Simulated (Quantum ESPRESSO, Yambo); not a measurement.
## WS2 (Tungstenite): G0W0 in Yambo against the screening cutoff

Wanted: the cheapest screening cutoff that holds the gap of WS2 (Tungstenite).

Program: Yambo 5.3.0. Level of theory: PBE and many-body steps on it, plane waves. Results are calculated unless marked as measured.

### Step 1. The starting structure

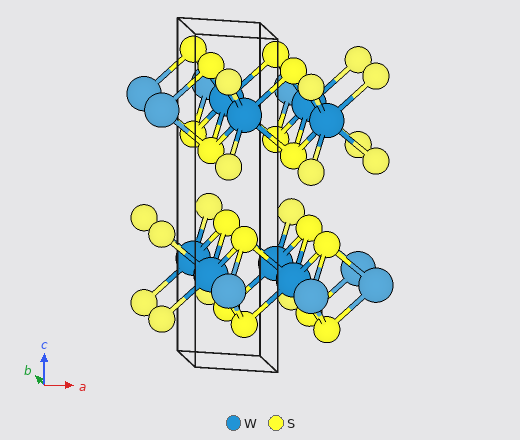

The cell as given, slightly off an axis (tungsten blue, sulfur yellow). 2×2×1 cells are drawn. Some periodic images of atoms are drawn too.

Coordinates:

```xyz
6
Lattice="3.1532 0.0000 0.0000 -1.5766 2.7308 0.0000 0.0000 0.0000 12.3230" Properties=species:S:1:pos:R:3 pbc="T T T"
W     0.0000    1.8205    3.0808
W     1.5766    0.9103    9.2423
S     0.0000    1.8205    7.6711
S     1.5766    0.9103    1.5096
S     0.0000    1.8205   10.8134
S     1.5766    0.9103    4.6519
```

The cell and positions come from the Crystallography Open Database and are kept as given unless a step says otherwise. Spin-orbit coupling is left out unless a step names it.

### Step 2. 2 Ha

This step: Yambo 5.3.0; G0W0 on PBE, plane waves, norm-conserving pseudopotentials.

G0W0 replaces the xc potential by the self-energy, built once from these orbitals. Only a window of levels is corrected, while the sums run over the empty bands that the input names.

gw7.in reads:

```
HF_and_locXC
gw0
dyson
ppa
em1d
rim_cut
RandQpts= 1000000
RandGvec= 1 RL
EXXRLvcs= 62 Ry
VXCRLvcs= 248 Ry
Chimod= "HARTREE"
% BndsRnXp
 1 | 137 |
%
NGsBlkXp= 4 Ry
% LongDrXp
 1 | 1 | 1 |
%
% GbndRnge
 1 | 137 |
%
DysSolver= "n"
ExtendOut
PPAPntXp= 27.21138 eV
% QPkrange
 1 | 1 | 25 | 28 |
 9 | 9 | 25 | 28 |
 13 | 13 | 25 | 28 |
%
```

Launch:

```
OMP_NUM_THREADS=2 mpirun -n 4 yambo -F gw7.in -J gw7 -C gw7 > gw7.log
```

Log:

```text
 Yambo, version 5.3.0

 [02] CORE Variables Setup
 =========================

  [... cell, symmetries and grids as in the set-up ...]

  [02.05] Energies & Occupations
  ==============================

  [X] === General ===
  [X] Electronic Temperature                        :  0.000000  0.000000 [eV K]
  [X] Bosonic    Temperature                        :  0.000000  0.000000 [eV K]
  [X] Finite Temperature mode                       : no
  [X] El. density                                   :  0.49006E+24 [cm-3]
  [X] Fermi Level                                   :  11.76937 [eV]

  [X] === Gaps and Widths ===
  [X] Conduction Band Min                           :  0.980635 [eV]
  [X] Valence Band Max                              :  0.000000 [eV]
  [X] Filled Bands                                  :  26
  [X] Empty Bands                                   :    27   468
  [X] Direct Gap                                    :  1.836911 [eV]
  [X] Direct Gap localized at k                     :  13
  [X] Indirect Gap                                  :  0.980635 [eV]
  [X] Indirect Gap between kpts                     :   1   9
  [X] Last valence band width                       :  1.836536 [eV]
  [X] 1st conduction band width                     :  1.369821 [eV]

 [03] Transferred momenta grid and indexing
 ==========================================

 IBZ Q-points                                      :  14
 BZ  Q-points                                      :   72

 K/Q-points units:
 rlu = crystal or reduced units; cc = cartesian coordinates; iku = interal k-units

 Q [ 1]         [rlu]:  0.000000  0.000000  0.000000
 Q [ 2]         [rlu]:  0.000000  0.000000 -0.500000
 Q [ 3]         [rlu]:  0.15111E-17  0.16667       0.0000
 Q [ 4]         [rlu]:  0.15111E-17  0.16667     -0.50000
 Q [ 5]         [rlu]:  0.30223E-17  0.33333       0.0000
 Q [ 6]         [rlu]:  0.30223E-17  0.33333     -0.50000
 Q [ 7]         [rlu]: -0.45334E-17 -0.50000       0.0000
 Q [ 8]         [rlu]: -0.45334E-17 -0.50000     -0.50000
 Q [ 9]         [rlu]:  0.166667  0.166667  0.000000
 Q [10]         [rlu]:  0.166667  0.166667 -0.500000
 Q [11]         [rlu]:  0.166667  0.333333  0.000000
 Q [12]         [rlu]:  0.166667  0.333333 -0.500000
 Q [13]         [rlu]:  0.333333  0.333333  0.000000
 Q [14]         [rlu]:  0.333333  0.333333 -0.500000

 [04] Coloumb potential Random Integration (RIM)
 ===============================================

  [04.01] RIM initialization
  ==========================

  * Diagonal components only detected *

  8 x (sBL volume)        :  0.038490 [a.u.]
  sBZ random points       :  1000000
  Points outside the sBZ  :   7994252
  RL volume               :  0.346412 [a.u.]
  Integrated volume       :  0.346661 [a.u.]

  [04.02] RIM integrals
  =====================

  Gamma point sphere radius             :  0.061245 [a.u.]
  Points outside the sphere             :   799469
  [Int_sBZ(q=0) 1/q^2]*(Vol_sBZ)^(-1/3) =:  7.611437
                                 should be <:  7.795600

  Summary of Coulomb integrals for non-metallic bands |Q|[au] RIM/Bare

  Q [1] 0.100000E-4 0.976376 * Q [2] 0.134907 0.907353
  Q [3] 0.202931 1.107436 * Q [4] 0.243682 1.050908
  Q [9] 0.351486 1.035411 * Q [10] 0.376487 1.026507
  Q [5] 0.405861 1.026478 * Q [6] 0.427695 1.021295
  Q [11] 0.536904 1.015299 * Q [12] 0.553594 1.013509
  Q [7] 0.608792 1.012328 * Q [8] 0.623560 1.011216
  Q [13] 0.702972 1.009176 * Q [14] 0.715800 1.008560

 [WARNING] [Xp] User bands 1-137 break level degeneracy

 [05] Dipoles
 ============

  [05.01] Setup: observables and procedures
  =========================================

  [WARNING] [x,Vnl] slows the Dipoles computation. To neglect it rename the ns.kb_pp file

 [06] Dynamic Dielectric Matrix (PPA)
 ====================================

 [WR./gw7//ndb.pp]---------------------------------------------------------------
  Brillouin Zone Q/K grids (IBZ/BZ)                :   14   72   14   72
  RL vectors                                       :   7665 [WF]
  Coulomb cutoff potential                         : none
  Electronic Temperature                           :  0.000000 [K]
  Bosonic    Temperature                           :  0.000000 [K]
  PPA    diel. fun.  energies                      : Perdew, Burke & Ernzerhof(X)+Perdew, Burke & Ernzerhof(C)
  wavefunctions                                    : Perdew, Burke & Ernzerhof(X)+Perdew, Burke & Ernzerhof(C)
  Global Gauge                                     : length
  X matrix size                                    :   93
  X band range                                     :    1  137
  X e/h energy range                               : -1.000000 -1.000000 [eV]
  X Time ordering                                  : R
  X Hxc Kernel                                     : HARTREE
  X Drude frequency                                :  0.000000  0.000000
  X poles                                          :  100.0000 [o/o]
  RL vectors in the sum                            :   7665
  [r,Vnl] included                                 : yes
  Field direction                                  :  0.577350E-5  0.577350E-5  0.577350E-5
  BZ energy Double Grid                            : no
  BZ energy DbGd points                            : 0
  BZ Q point size factor                           : -1.000000
  X Optical Averaged directions                    : none

 [07] Local Exchange-Correlation + Non-Local Fock
 ================================================

 [VXC] Plane waves :   47139
 [EXS] Plane waves :   5909

 QP @ state[ 1 ] K range:  1  1
 QP @ state[ 1 ] b range:  25  28
 QP @ state[ 2 ] K range:   9   9
 QP @ state[ 2 ] b range:  25  28
 QP @ state[ 3 ] K range:  13  13
 QP @ state[ 3 ] b range:  25  28

 [xc] Functional : Perdew, Burke & Ernzerhof(X)+Perdew, Burke & Ernzerhof(C)
 [xc] LIBXC used to calculate xc functional
  PP Number of Atomic Species                      :  2
  NLCC RL compoments                               :   47139
  PP Number of Atomic Species                      :  2
  NLCC RL compoments                               :   47139

 [xc] E_xc :  -24.47028 [Ha]
      E_xc :  -48.94055 [Ry]

  Local XC kind (lXC) : Perdew, Burke & Ernzerhof(X)+Perdew, Burke & Ernzerhof(C)
  Non-Local XC kind (nlXC) : Hartree-Fock

  Corrections @ K [1] :  [eV]
 <25|nlXC|25> = -15.44322 -0.94138E-17 <25|lXC|25> = -14.46050  0.000000
 <26|nlXC|26> = -15.97986  0.13204E-16 <26|lXC|26> = -15.59007 -0.29503E-17
 <27|nlXC|27> = -10.57749  0.13989E-17 <27|lXC|27> = -15.22415 -0.18882E-15
 <28|nlXC|28> = -10.57760 -0.20757E-17 <28|lXC|28> = -15.22415  0.28323E-15

  Corrections @ K [9] :  [eV]
 <25|nlXC|25> = -16.45784 -0.94740E-17 <25|lXC|25> = -15.19224  0.000000
 <26|nlXC|26> = -16.45632  0.42210E-17 <26|lXC|26> = -15.25949 -0.28323E-15
[...]
Corrections @ K [13] :  [eV]
[...]
<26|nlXC|26> = -15.81804  0.86069E-18 <26|lXC|26> = -15.42149 -0.70806E-16
 <27|nlXC|27> = -12.00199  0.94367E-18 <27|lXC|27> = -16.36582  0.000000
 <28|nlXC|28> = -12.00200 -0.14404E-17 <28|lXC|28> = -16.36582  0.28323E-15

 [08] Dyson equation: Newton solver
 ==================================

  [08.01] G0W0 (W PPA)
  ====================

  [  GW  ] Bands range     :    1  137
  [GW/PPA] G damping       :  0.100000 [eV]

  QP @ state[ 1 ] K range:  1  1
  QP @ state[ 1 ] b range:  25  28
  QP @ state[ 2 ] K range:   9   9
  QP @ state[ 2 ] b range:  25  28
  QP @ state[ 3 ] K range:  13  13
  QP @ state[ 3 ] b range:  25  28

   Sc/G bands                                       :    1  137
   Sc/G damping                                     :  0.100000 ev
   Sc bands terminator                              : no
   Sx RL components                                 :   5909

   QP @ state[ 1 ] K range                          :  1  1
   QP @ state[ 1 ] b range                          :  25  28
   QP @ state[ 2 ] K range                          :   9   9
   QP @ state[ 2 ] b range                          :  25  28
   QP @ state[ 3 ] K range                          :  13  13
   QP @ state[ 3 ] b range                          :  25  28
   GF energies kind                                 : Perdew, Burke & Ernzerhof(X)+Perdew, Burke & Ernzerhof(C)
   GF WF`s kind                                     : Perdew, Burke & Ernzerhof(X)+Perdew, Burke & Ernzerhof(C)
   Xs energies kind                                 : Perdew, Burke & Ernzerhof(X)+Perdew, Burke & Ernzerhof(C)
   Xs WF`s kind                                     : Perdew, Burke & Ernzerhof(X)+Perdew, Burke & Ernzerhof(C)

 [11] Game Over & Game summary
```

Wall time 2.6 min (4 MPI ranks of Arm Neoverse V2, shared host); peak memory 2.9 GiB.

Numbers from this step:

```
G0W0 gap on the points computed              : 1.234 eV
starting gap on the mesh                     : 0.9806 eV
k of the valence top                         : 0, 0, 0
k of the conduction bottom                   : 0.1667, 0.1667, 0
least direct G0W0 gap on the computed points : 2.505 eV
Z at the valence top                         : 0.8003
Z at the conduction bottom                   : 0.8069
```

The gap on the mesh goes from 0.98 eV to 1.23 eV, a correction of +0.25 eV.

### Step 3. 3 Ha

gw8.in, as its differences from gw7.in of step 2:

```diff
@@ -14,3 +14,3 @@
 %
-NGsBlkXp= 4 Ry
+NGsBlkXp= 6 Ry
 % LongDrXp
```

Launch:

```
OMP_NUM_THREADS=2 mpirun -n 4 yambo -F gw8.in -J gw8 -C gw8 > gw8.log
```

Log:

```text
 Yambo, version 5.3.0

 [02] CORE Variables Setup
 =========================

  [... cell, symmetries and grids as in the set-up ...]

  [02.05] Energies & Occupations
  ==============================

  [X] === General ===
  [X] Electronic Temperature                        :  0.000000  0.000000 [eV K]
  [X] Bosonic    Temperature                        :  0.000000  0.000000 [eV K]
  [X] Finite Temperature mode                       : no
  [X] El. density                                   :  0.49006E+24 [cm-3]
  [X] Fermi Level                                   :  11.76937 [eV]

  [X] === Gaps and Widths ===
  [X] Conduction Band Min                           :  0.980635 [eV]
  [X] Valence Band Max                              :  0.000000 [eV]
  [X] Filled Bands                                  :  26
  [X] Empty Bands                                   :    27   468
  [X] Direct Gap                                    :  1.836911 [eV]
  [X] Direct Gap localized at k                     :  13
  [X] Indirect Gap                                  :  0.980635 [eV]
  [X] Indirect Gap between kpts                     :   1   9
  [X] Last valence band width                       :  1.836536 [eV]
  [X] 1st conduction band width                     :  1.369821 [eV]

 [03] Transferred momenta grid and indexing
 ==========================================

 IBZ Q-points                                      :  14
 BZ  Q-points                                      :   72

 K/Q-points units:
 rlu = crystal or reduced units; cc = cartesian coordinates; iku = interal k-units

 Q [ 1]         [rlu]:  0.000000  0.000000  0.000000
 Q [ 2]         [rlu]:  0.000000  0.000000 -0.500000
 Q [ 3]         [rlu]:  0.15111E-17  0.16667       0.0000
[...]
Local XC kind (lXC) : Perdew, Burke & Ernzerhof(X)+Perdew, Burke & Ernzerhof(C)
  Non-Local XC kind (nlXC) : Hartree-Fock

  Corrections @ K [1] :  [eV]
 <25|nlXC|25> = -15.44322 -0.94138E-17 <25|lXC|25> = -14.46050  0.000000
 <26|nlXC|26> = -15.97986  0.13204E-16 <26|lXC|26> = -15.59007 -0.29503E-17
 <27|nlXC|27> = -10.57749  0.13989E-17 <27|lXC|27> = -15.22415 -0.18882E-15
[...]
Corrections @ K [9] :  [eV]
[...]
Corrections @ K [13] :  [eV]
[...]
<27|nlXC|27> = -12.00199  0.94367E-18 <27|lXC|27> = -16.36582  0.000000
 <28|nlXC|28> = -12.00200 -0.14404E-17 <28|lXC|28> = -16.36582  0.28323E-15

 [08] Dyson equation: Newton solver
 ==================================

  [08.01] G0W0 (W PPA)
  ====================

  [  GW  ] Bands range     :    1  137
  [GW/PPA] G damping       :  0.100000 [eV]

  QP @ state[ 1 ] K range:  1  1
  QP @ state[ 1 ] b range:  25  28
  QP @ state[ 2 ] K range:   9   9
  QP @ state[ 2 ] b range:  25  28
  QP @ state[ 3 ] K range:  13  13
  QP @ state[ 3 ] b range:  25  28

   Sc/G bands                                       :    1  137
   Sc/G damping                                     :  0.100000 ev
   Sc bands terminator                              : no
   Sx RL components                                 :   5909

   QP @ state[ 1 ] K range                          :  1  1
   QP @ state[ 1 ] b range                          :  25  28
   QP @ state[ 2 ] K range                          :   9   9
   QP @ state[ 2 ] b range                          :  25  28
   QP @ state[ 3 ] K range                          :  13  13
   QP @ state[ 3 ] b range                          :  25  28
   GF energies kind                                 : Perdew, Burke & Ernzerhof(X)+Perdew, Burke & Ernzerhof(C)
   GF WF`s kind                                     : Perdew, Burke & Ernzerhof(X)+Perdew, Burke & Ernzerhof(C)
   Xs energies kind                                 : Perdew, Burke & Ernzerhof(X)+Perdew, Burke & Ernzerhof(C)
   Xs WF`s kind                                     : Perdew, Burke & Ernzerhof(X)+Perdew, Burke & Ernzerhof(C)

 [11] Game Over & Game summary
```

It took 3 min on 4 MPI ranks; peak memory 2.9 GiB.

Numbers from this step:

| Quantity | Value |
| --- | --- |
| G0W0 gap on the points computed | 1.312 eV |
| starting gap on the mesh | 0.9806 eV |
| k of the valence top | 0, 0, 0 |
| k of the conduction bottom | 0.1667, 0.1667, 0 |
| least direct G0W0 gap on the computed points | 2.470 eV |
| Z at the valence top | 0.7958 |
| Z at the conduction bottom | 0.8034 |

Against the run before, the gap moves by +0.078 eV.

### Step 4. 6 Ha

gw9.in, as its differences from gw8.in of step 3:

```diff
@@ -14,3 +14,3 @@
 %
-NGsBlkXp= 6 Ry
+NGsBlkXp= 12 Ry
 % LongDrXp
```

Launch:

```
OMP_NUM_THREADS=2 mpirun -n 4 yambo -F gw9.in -J gw9 -C gw9 > gw9.log
```

Log:

```text
 Yambo, version 5.3.0

 [02] CORE Variables Setup
 =========================

  [... cell, symmetries and grids as in the set-up ...]

  [02.05] Energies & Occupations
  ==============================

  [X] === General ===
  [X] Electronic Temperature                        :  0.000000  0.000000 [eV K]
  [X] Bosonic    Temperature                        :  0.000000  0.000000 [eV K]
  [X] Finite Temperature mode                       : no
  [X] El. density                                   :  0.49006E+24 [cm-3]
[...]
QP @ state[ 2 ] b range                          :  25  28
   QP @ state[ 3 ] K range                          :  13  13
   QP @ state[ 3 ] b range                          :  25  28
   GF energies kind                                 : Perdew, Burke & Ernzerhof(X)+Perdew, Burke & Ernzerhof(C)
   GF WF`s kind                                     : Perdew, Burke & Ernzerhof(X)+Perdew, Burke & Ernzerhof(C)
   Xs energies kind                                 : Perdew, Burke & Ernzerhof(X)+Perdew, Burke & Ernzerhof(C)
   Xs WF`s kind                                     : Perdew, Burke & Ernzerhof(X)+Perdew, Burke & Ernzerhof(C)

 [11] Game Over & Game summary
```

The job ended after 8.3 min (4 MPI ranks; peak memory 2.9 GiB; 61 min of CPU time).

This step gave:

* G0W0 gap on the points computed: 1.361 eV
* starting gap on the mesh: 0.9806 eV
* k of the valence top: 0, 0, 0
* k of the conduction bottom: 0.1667, 0.1667, 0
* least direct G0W0 gap on the computed points: 2.518 eV

Against the run before, the gap moves by +0.049 eV.

### Step 5. 7.5 Ha

gw10.in, as its differences from gw9.in of step 4:

```diff
@@ -14,3 +14,3 @@
 %
-NGsBlkXp= 12 Ry
+NGsBlkXp= 15 Ry
 % LongDrXp
```

Launch:

```
OMP_NUM_THREADS=2 mpirun -n 4 yambo -F gw10.in -J gw10 -C gw10 > gw10.log
```

Log:

```text
 Yambo, version 5.3.0

 [02] CORE Variables Setup
 =========================

  [... cell, symmetries and grids as in the set-up ...]

  [02.05] Energies & Occupations
  ==============================

  [X] === General ===
  [X] Electronic Temperature                        :  0.000000  0.000000 [eV K]
  [X] Bosonic    Temperature                        :  0.000000  0.000000 [eV K]
  [X] Finite Temperature mode                       : no
  [X] El. density                                   :  0.49006E+24 [cm-3]
[...]
QP @ state[ 2 ] b range                          :  25  28
   QP @ state[ 3 ] K range                          :  13  13
   QP @ state[ 3 ] b range                          :  25  28
   GF energies kind                                 : Perdew, Burke & Ernzerhof(X)+Perdew, Burke & Ernzerhof(C)
   GF WF`s kind                                     : Perdew, Burke & Ernzerhof(X)+Perdew, Burke & Ernzerhof(C)
   Xs energies kind                                 : Perdew, Burke & Ernzerhof(X)+Perdew, Burke & Ernzerhof(C)
   Xs WF`s kind                                     : Perdew, Burke & Ernzerhof(X)+Perdew, Burke & Ernzerhof(C)

 [11] Game Over & Game summary
```

The job ended after 13 min (4 MPI ranks; peak memory 3 GiB; 1.6 h of CPU time).

This step gave:

```
G0W0 gap on the points computed              : 1.367 eV
starting gap on the mesh                     : 0.9806 eV
k of the valence top                         : 0, 0, 0
k of the conduction bottom                   : 0.1667, 0.1667, 0
least direct G0W0 gap on the computed points : 2.520 eV
```

Against the run before, the gap moves by +0.005 eV.

### Step 6. The runs together

Times are wall times on 4 MPI ranks of Arm Neoverse V2, shared host, good to a factor of about two.

```
   run   mesh  bands  screening cutoff (eV)  DFT gap (eV)  gap on the mesh (eV)  direct (eV)     time
  2 Ha  6×6×2    137                   54.4         0.981                 1.234        2.505  2.6 min
  3 Ha  6×6×2    137                   81.6         0.981                 1.312        2.470    3 min
  6 Ha  6×6×2    137                  163.3         0.981                 1.361        2.518  8.3 min
7.5 Ha  6×6×2    137                  204.1         0.981                 1.367        2.520   13 min
```

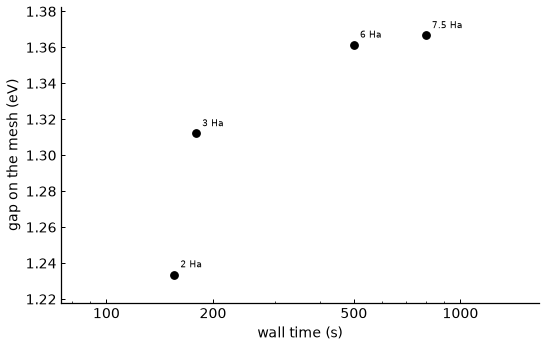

Result against wall time.

### Step 7. What came out

```
2 Ha         : 1.234 eV
3 Ha         : 1.312 eV
6 Ha         : 1.361 eV
7.5 Ha       : 1.367 eV
known limits : not at the basis limit; no spin-orbit coupling; coarse k mesh
```

The setting moved: screening cutoff. From 2 Ha to 7.5 Ha the gap moves by +0.13 eV, for 5.1 times the time. It holds to 0.03 eV from 6 Ha on. Bands and screening cutoff are coupled, so a series along one setting does not show full convergence. Bands and cutoff are finite, so the gap is not at the basis limit. The miss can reach some tenths of an eV and take either sign; the mesh is an error of its own. In the G0W0 runs levels were corrected at 3 k points alone, so a gap called «on the mesh» is the least over those, and an edge elsewhere would be missed. The 6×6×2 mesh is coarse for this cell, which bears on the long-range parts of exchange and screening. The many-body steps are scalar-relativistic: spin-orbit coupling is not in them.

[Paths, hosts, dates, memory and timing lines, banners, echoed tables and standing remarks are left out of the program output.]

[Logs are printed without paths, hosts, clocks, repeated set-up lines and the standing remarks that a program may print on its own settings, such as how far it seeks lower states.]

[Runs of the session that timed out or met a known fault of the program may be left out.]

[Hosts, paths, dates, database ids (printed as entryN), source tags and the programs' standing remarks are cut or masked in the printed files.]

[This study's Quantum ESPRESSO runs used version 7.5.]
